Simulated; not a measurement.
# The substitutional impurity Hf_Mg in MgO (Fm-3m) at charge 0, part 2 of 2

Aim: the structure, spin and electronic states of Hf_Mg in MgO (Fm-3m) with charge 0. The model is a cell of 54 host atoms with 1 Mg taken out and 1 Hf put in.

Plane-wave PAW DFT, r2SCAN; relaxation and single points of a defect supercell.

So far: Starting point; Relaxation, r2SCAN.

## Step 2: Relaxation, r2SCAN (continued)

Level of this step: plane-wave PAW DFT, r2SCAN; relaxation of all atoms of a defect supercell; PAW set soft_1.

Relaxation path:

```csv
step,energy less that of the first step (eV),largest force component (eV/Å)
1,0.0000,1.9461
2,-0.8182,0.9120
3,-1.1283,0.3940
4,-0.9408,1.0973
5,-1.2309,0.0833
6,-1.1720,0.4026
7,-1.2350,0.0383
8,-1.1960,0.3213
9,-1.2357,0.0152
```

Relaxation steps 4, 6, 8 were tried and not accepted.

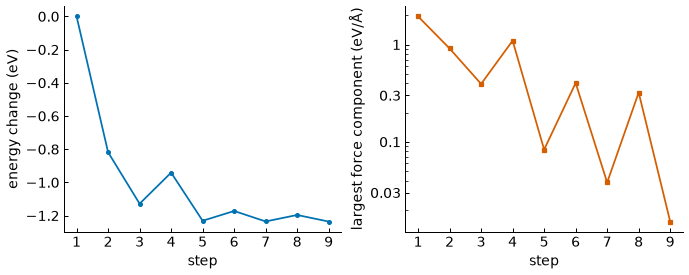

Energy and largest force along the relaxation.

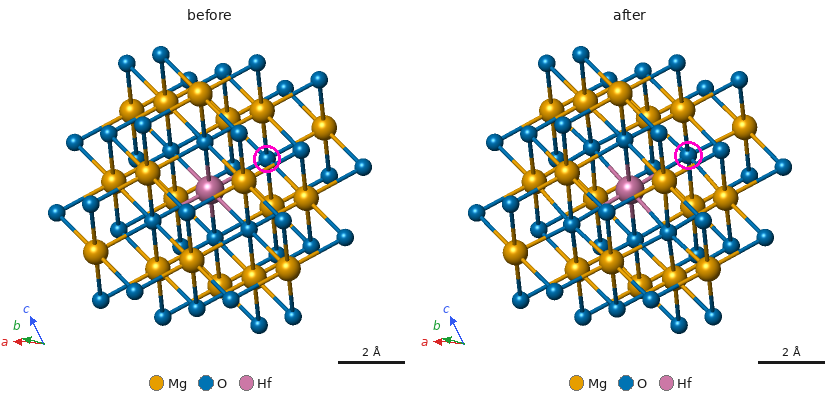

Before and after: the atoms that start within 5 Å of the centre. O28, which moves most, is ringed if it is among them.

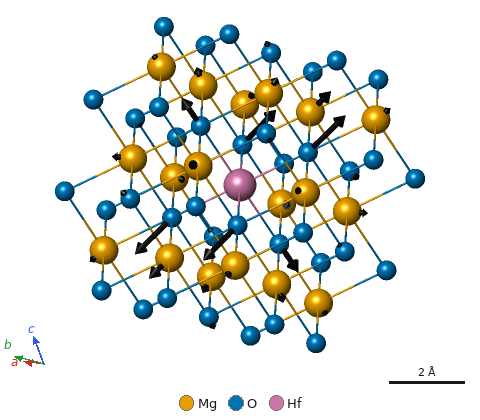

Displacements in the relaxation from the typed sites near the centre, exaggerated, the mean shift taken out; the longest in the cell stands for 0.14 Å.

The atoms that moved most (Å, from the sites as typed, ahead of the random displacement, the mean shift of all atoms taken out):

```csv
atom,dx,dy,dz,length
O28,0.001,0.096,-0.108,0.145
O50,-0.002,-0.094,0.107,0.142
O32,0.003,-0.102,0.096,0.140
O46,-0.002,0.101,-0.094,0.138
O34,0.089,0.000,0.001,0.089
O44,-0.088,0.001,-0.001,0.088
Mg47,0.000,0.043,-0.044,0.061
Mg37,0.000,-0.042,0.044,0.061
```

The largest force component ends at 0.0152 eV/Å, within the tolerance of 0.02 eV/Å. The energy fell by 1.24 eV, counted from the randomly displaced start.

Neighbours of Hf51 at the end:

```
atom  distance (Å)
 O44         2.192
 O34         2.192
 O32         2.207
 O46         2.207
 O28         2.213
 O50         2.214
Mg33         2.956
Mg15         2.960
Mg35         3.001
Mg45         3.001
Mg39         3.003
Mg13         3.003
Mg21         3.003
Mg49         3.003
Mg53         3.005
 Mg9         3.005
```

## Step 3: Levels and charges at this geometry

Defect states can disperse in a cell of this size, so the energy is taken again at a 2×2×2 shifted mesh, on the relaxed structure. This run also reports how far each state near the gap is spread, and the spin density at the nuclei.

The sampling is now a 2×2×2 shifted mesh.

Input file q0_M2.point/input.yaml:

```yaml
crystal:
  checkpoint: "../q0_M2.relax.run"
  host: checkpoint
basis:
  ecutwfc: 500
  xc_grid: 2
hamiltonian:
  xc: r2scan
  pseudopotentials: { kind: paw, paw: { folder: soft_1 } }
kpoints:
  mp_grid: { grid: [2, 2, 2], shift: [0.5, 0.5, 0.5] }
magnetization:
  spin_polarized: true
  initial_magnetization: 2
  spin_locking: { lock_magnetization: hard }
scf:
  occupations: { method: fermi_dirac, width: 0.01 }
  max_iter: 100
output:
  forces: true
  eigenvalues: true
  charged_corrections:
    epsilon: 3.24
    static_epsilon: 10.37
    defect_position: [0.666667, 0.666667, 0.333333]
  eigenstates: { localisation: true }
  populations: true
  efg: {}
  band_densities: [{ bands: [v1, v1] }, { bands: [c1, c1] }]
  write_density: true
  write_potential: true
  volumetric_format: npy
  elf: true
checkpoint:
  read: "../q0_M2.relax.run"
  write: "../q0_M2.point.run"
  compress: false
  write_wavefunctions: false
  write_every: 100000
```

The run is started by

```bash
dft run input.yaml --threads 4 --pin off --max-ram 7536MiB --backend cpu --events-out ev --progress --plain --runs-dir out
```

Numbers of over 12 decimals in the logs are rounded to 6 here.

What it wrote:

```text
[...]
crystal.checkpoint: the structure is that of <dir>, a `relax` run, at its step 9: its result, under r2scan at a charge of 0 e; 54 atoms read, 0 with a starting moment; crystal.structure_sha256 for this input is
Hf: output.efg is read without spin–orbit coupling, which moves field gradients at and beside such atoms by some per cent and up to a factor of two; PAW files take it under magnetization.noncollinear and magnetization.spin_orbit
[...]
Crystal: 54 atoms, lattice volume = 502.776 Å³
Basis set: ecut = 500 eV, 12675 PW (Γ), exchange–correlation on 144×144×144 points (8 copies of the dense FFT grid, shifted against one another)
Bands: 279, of which v1, the nominal top of the filled ones, is band 224 counted from 1 (223 counted from 0)
Symmetry: 1 space group operations
[...]
k-points: 4 of 8 (time reversal used)
[...]
Stability of the state it starts from, as read at its close in the collinear treatment: not read, because the mixer in use, unlike msr1, does not test its closes by its own steps (another_mixer); its run was given moments
Starting moments: Σ|m| = 2 μB on 54 of 54 sites; this step starts from the density that it was given
[...]
SCF iter  10: F=-81257.253056 eV  HF=-81257.253056 eV  |F-HF|=5.21e-9  |Δ(HF+E_count)|=   1.54e-7  Δρ=1.91e-6 (↑1.91e-6 ↓1.90e-6)  dr2=4.36e-8  dr2_τ=4.95e-10  dr2_m=6.51e-10  M=2.000 μB ∫|m|=2.067 μB  ethr=2.23e-11  ⟨swp⟩=11.5  Hψ=16659  notcnv=0
SCF 1 converged in 10 iterations: F = -81257.253056 eV  dr2 = 4.36e-8
[...]
this state was not tested for a lower state beside it, because the mixer in use, unlike msr1, does not test its closes by its own steps (another_mixer; see scf.mixing.algorithm and scf.lower_state_search)
SCF converged after 10 iterations
Magnetization: 2.0000 μB (225.0000 up, 223.0000 down)
Absolute magnetization: 2.0837 μB (∫|ρ↑−ρ↓|, with the PAW one-centre terms)
[...]
Per-site moments (μB) at R_I (Å): [(0.000290107, 0.831794), (0.000950307, 0.859239), (0.000382864, 0.864004), [... 51 left out ...]
Free energy (F): -81257.253056 eV
[...]
Internal energy: -81257.253056 eV  (E = F + TS)
E sigma→0 (E₀):  -81257.253056 eV
Fermi energy:    14.108789 (↑ 14.117990, ↓ 11.266755) eV
[...]
--- Forces (eV/Å), atoms counted from 1 ---
  atom   1  Mg     0.00343905     0.01287486    -0.04531793
  atom   2  O      0.00287773    -0.00914315     0.00293641
  [... 12 atoms left out ...]
  atom  15  Mg     0.00059749    -0.05538179    -0.05938465
  [... 12 atoms left out ...]
  atom  28  O     -0.00777774    -0.04910646    -0.20753892
  [... 3 atoms left out ...]
  atom  32  O     -0.02112547    -0.23472798    -0.05211680
  atom  33  Mg    -0.00101990     0.05103712     0.05916604
  atom  34  O      0.10584491    -0.00106931    -0.00765372
  [... 9 atoms left out ...]
  atom  44  O     -0.10882043    -0.00269825     0.01050465
  [... 1 atom left out ...]
  atom  46  O      0.01854370     0.23451610     0.04684058
  [... 3 atoms left out ...]
  atom  50  O      0.01164991     0.04987260     0.20751332
  atom  51  Hf    -0.00122016    -0.00053913     0.00498837
  [... 1 atom left out ...]
  atom  53  Mg    -0.05195225    -0.03384496    -0.00245961
  [... 1 atom left out ...]
  max |Σ_I F_I| component: 2.09e-2 eV/Å
--- PAW observables at the nuclei: V_zz in 10²¹ V/m², potentials from the cell's mean, atoms counted from 1 ---
  [... 28 lines on atoms farther from the defect left out ...]
  atom  15  Mg V_zz =    -0.596889   η = 0.3124   by run symmetry: allowed
            electrostatic potential = -1106.029317 V   contact ρ = 7811.433396 e/Å³   contact ρ_s (e/Å³): all electrons +0.075324, valence +0.076709
  [... 24 lines on atoms farther from the defect left out ...]
  atom  28  O  V_zz =    -1.030441   η = 0.0312   by run symmetry: allowed
[...]
atom  32  O  V_zz =    -1.083697   η = 0.1920   by run symmetry: allowed
[...]
atom  33  Mg V_zz =    -0.598846   η = 0.3463   by run symmetry: allowed
[...]
atom  34  O  V_zz =    +1.525584   η = 0.7550   by run symmetry: allowed
[...]
atom  44  O  V_zz =    +1.524337   η = 0.7537   by run symmetry: allowed
[...]
atom  46  O  V_zz =    -1.067780   η = 0.1882   by run symmetry: allowed
[...]
atom  50  O  V_zz =    -1.017505   η = 0.0287   by run symmetry: allowed
[...]
atom  51  Hf V_zz =   -14.861776   η = 0.2882   by run symmetry: allowed
[...]
atom  53  Mg V_zz =    +0.204374   η = 0.5480   by run symmetry: allowed
[...]
--- Band table (eV; the first three rows and the last of 8) ---
[...]
[... further k-points left out ...]
--- Löwdin populations: 54 sites ---
  site symbol       q [e]    m [muB]
     0     Mg      8.4335     0.0004
     1      O      7.4255     0.0007
  [... 12 atoms left out ...]
    14     Mg      8.4247     0.0009
  [... 12 atoms left out ...]
    27      O      7.2584     0.0366
  [... 3 atoms left out ...]
    31      O      7.2557     0.0356
    32     Mg      8.4248     0.0011
    33      O      7.2470     0.0269
  [... 9 atoms left out ...]
    43      O      7.2470     0.0268
  [... 1 atom left out ...]
    45      O      7.2560     0.0352
  [... 3 atoms left out ...]
    49      O      7.2586     0.0361
    50     Hf     25.7107     1.6384
  [... 1 atom left out ...]
    52     Mg      8.4254     0.0024
  [... 1 atom left out ...]
  spilling = 0.008169 (of n_electrons = 448.000000)
--- Band densities, each state counted as filled ---
  window                                       electrons  max residual (eV)  cut levels
  bands: [v1, v1]                    1.000000 + 1.000000             3.2e-5           0
  bands: [c1, c1]                    1.000000 + 1.000000             2.6e-5           0
```

Run time: 2.9 min. Hardware: 4 threads of Intel Xeon Platinum 8175M at 2.50GHz (Skylake/Cascade Lake), shared host; peak memory 4.1 GiB; 11 min of CPU time.

The column dr2 measures how far the density is from self-consistency, as an energy; F and HF (Harris–Foulkes) agree once it is small.

Under r2SCAN at a 2×2×2 shifted mesh the largest force component on this structure is 0.23 eV/Å, so it isn't at rest in these settings.

States next to the filling edge at the first k-point, on the run's own zero (eigenstates.tsv). The participation number counts the atoms that a state is spread over, of 54; bands count from 0.

| spin | band | energy (eV) | occupation | participation | largest share on | share |
| --- | --- | --- | --- | --- | --- | --- |
| down | 217 | 7.686 | 1.00 | 22.7 | O14 | 0.08 |
| down | 218 | 7.754 | 1.00 | 30.8 | O20 | 0.05 |
| down | 219 | 7.844 | 1.00 | 29.0 | O14 | 0.05 |
| down | 220 | 7.851 | 1.00 | 29.2 | O14 | 0.05 |
| down | 221 | 8.149 | 1.00 | 29.9 | O20 | 0.04 |
| down | 222 | 8.167 | 1.00 | 29.5 | O24 | 0.05 |
| down | 223 | 14.365 | 0.00 | 53.5 | Mg33 | 0.02 |
| down | 224 | 15.132 | 0.00 | 3.3 | Hf51 | 0.53 |
| down | 225 | 15.667 | 0.00 | 3.8 | Hf51 | 0.49 |
| down | 226 | 15.802 | 0.00 | 3.9 | Hf51 | 0.49 |
| down | 227 | 16.315 | 0.00 | 52.3 | Hf51 | 0.03 |
| up | 219 | 7.826 | 1.00 | 28.2 | O14 | 0.05 |
| up | 220 | 7.836 | 1.00 | 29.0 | O14 | 0.06 |
| up | 221 | 8.132 | 1.00 | 29.6 | O20 | 0.04 |
| up | 222 | 8.152 | 1.00 | 29.7 | O24 | 0.05 |
| up | 223 | 13.670 | 1.00 | 4.7 | Hf51 | 0.44 |
| up | 224 | 13.767 | 1.00 | 3.2 | Hf51 | 0.54 |
| up | 225 | 14.382 | 0.00 | 33.1 | Hf51 | 0.12 |
| up | 226 | 14.669 | 0.00 | 3.1 | Hf51 | 0.55 |
| up | 227 | 16.186 | 0.00 | 48.7 | Hf51 | 0.04 |
| up | 228 | 16.729 | 0.00 | 44.8 | Hf51 | 0.05 |
| up | 229 | 16.881 | 0.00 | 47.0 | Hf51 | 0.04 |

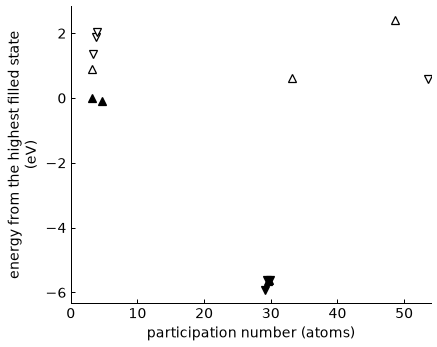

States next to the filling edge at the first k-point: energy against spread. Filled marks are occupied, open marks empty; triangles up and down are the spins.

Under r2SCAN at the first k-point of a 2×2×2 shifted mesh, the highest filled state is spin up, spread over 3 of 54 atoms, and the lowest empty one, 0.60 eV above it, is spin down, spread over 54 of 54 atoms.

Valence electrons by atom (Löwdin), nearest atoms first, with the excess over far atoms of the same element, which can also hold differences between inequivalent host sites (the log counts sites from 0):

```csv
atom,distance from the centre (Å),electrons,excess
Hf51,0.01,25.711,-
O34,2.19,7.247,-0.178
O44,2.19,7.247,-0.178
O46,2.20,7.256,-0.169
O50,2.21,7.259,-0.167
O32,2.21,7.256,-0.170
O28,2.22,7.258,-0.167
Mg15,2.96,8.425,-0.011
```

The largest moments in the atoms' spheres: Hf51 0.59, O28 0.04, O50 0.04, O32 0.04, O46 0.04, O34 0.03 μB.

Isotropic hyperfine couplings from the contact spin densities (Fermi contact term with core polarisation, no dipolar part), the largest:

```csv
atom,isotope,distance from the centre (Å),contact spin density (e/Å³),A (MHz)
Hf51,177Hf,0.01,-1.03,-13.8
O28,17O,2.22,0.295,-13.2
O50,17O,2.21,0.289,-13.0
O32,17O,2.21,0.289,-13.0
O46,17O,2.20,0.284,-12.7
O34,17O,2.19,0.277,-12.5
O44,17O,2.19,0.277,-12.4
O16,17O,3.64,0.141,-6.3
O26,17O,3.64,0.139,-6.2
O8,17O,3.63,0.135,-6.0
```

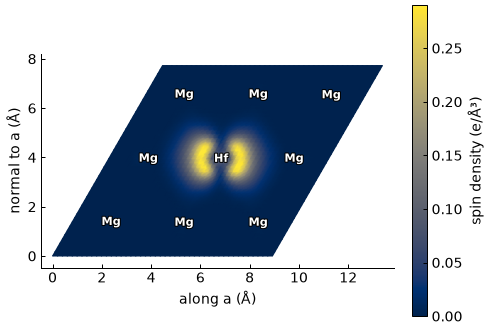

Spin density in the ac plane at fractional y = 0.667, through the centre, with atoms of Mg and Hf within 0.45 Å of it.

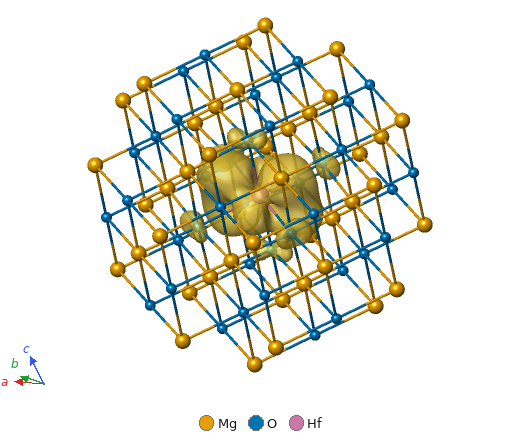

Surface of spin density = 0.036 e/Å³, which holds about 70 % of the integral of its size. Atoms within 5.5 Å of the centre are drawn.

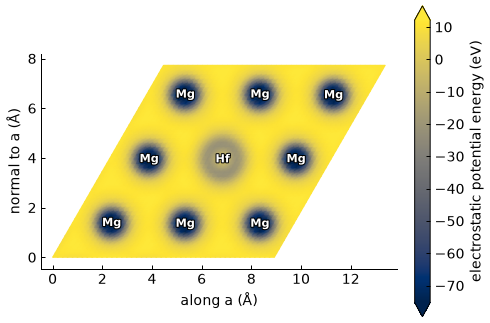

Electrostatic potential energy in the ac plane at fractional y = 0.667, through the centre, with atoms of Mg and Hf within 0.45 Å of it. With pseudopotentials it is smooth inside the atoms' cores, unlike the true potential.

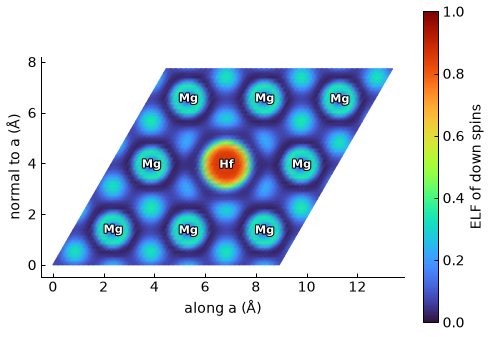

ELF of down spins in the ac plane at fractional y = 0.667, through the centre, with atoms of Mg and Hf within 0.45 Å of it. It is the smooth field of the valence electrons, not physical close to the nuclei.

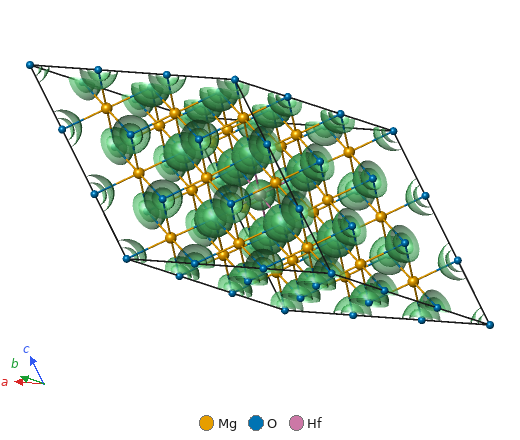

Surface of ELF of down spins = 0.78. Bonds to atoms that aren't drawn are left out.

From the caveats of place-levels on the r2SCAN run of this state at a 2×2×2 shifted mesh, each cut to its opening words:

- charge 0 (2 μB): its alignment with the host at atomic sites is doubtful: the cell is too small to show whether the defect's potential has decayed: take a larger one
- charge 0 (2 μB): flagged: stability check not made

## Step 4: What came out

| Item | Value |
| --- | --- |
| charge | 0 |
| total moment | 2.00 μB, locked in the input |
| energy gained in the first finished relaxation of this state as set up | 1.24 eV, from the randomly displaced start |
| largest displacement from the ideal sites | 0.14 Å |
| neighbours of Hf51 | O 2.19, O 2.19, O 2.21, O 2.21, O 2.21, O 2.21 Å |
| move of Hf51 off its site | 0.00 Å |
| highest filled state at the first k-point | spin up, spread over 3 of 54 atoms |
| lowest empty state at the first k-point | 0.60 eV above it, spin down, spread over 54 of 54 atoms |

**Reading.** At charge 0 the cell relaxes by 1.24 eV from its start (a figure that depends in part on that start) in its first finished relaxation; after the last one (r2SCAN) atoms stand up to 0.14 Å from the ideal sites; at the first k-point the highest filled state is spread over 3 of 54 atoms and the lowest empty one lies 0.60 eV above it. place-levels (r2SCAN) holds charge 0 at 2 μB (lowest) and 0 μB (0.67 eV over the lowest), and puts (+1/0) at 5.56 eV and (0/−1) at 5.68 eV (with band filling) above the valence top, with a gap of 5.68 eV. The energy fell by 1.236 eV from the randomly displaced start; against the sites as typed, O28 ends farthest off, by 0.14 Å, once the mean shift is taken out. Keep in mind: the images are only 8.9 Å apart; r2SCAN makes the gap too small and tends to spread out bound carriers; spin–orbit coupling, which can matter with heavy atoms, is left out; force components of up to 0.23 eV/Å remain in a run at the final settings.

[Logs are printed without paths, hosts, clocks, repeated set-up lines and the standing remarks that a program may print on its own settings, such as how far it seeks lower states.]

[Hosts, paths, dates, database ids (printed as entryN), source tags and the programs' standing remarks are cut or masked in the printed files.]

[A defect's name tells the site on which it was built; relaxed atoms can leave that site.]

[For some hosts the program warned that the k-mesh of the response run may be too coarse for force constants and the static dielectric constant; such warnings are not shown here.]
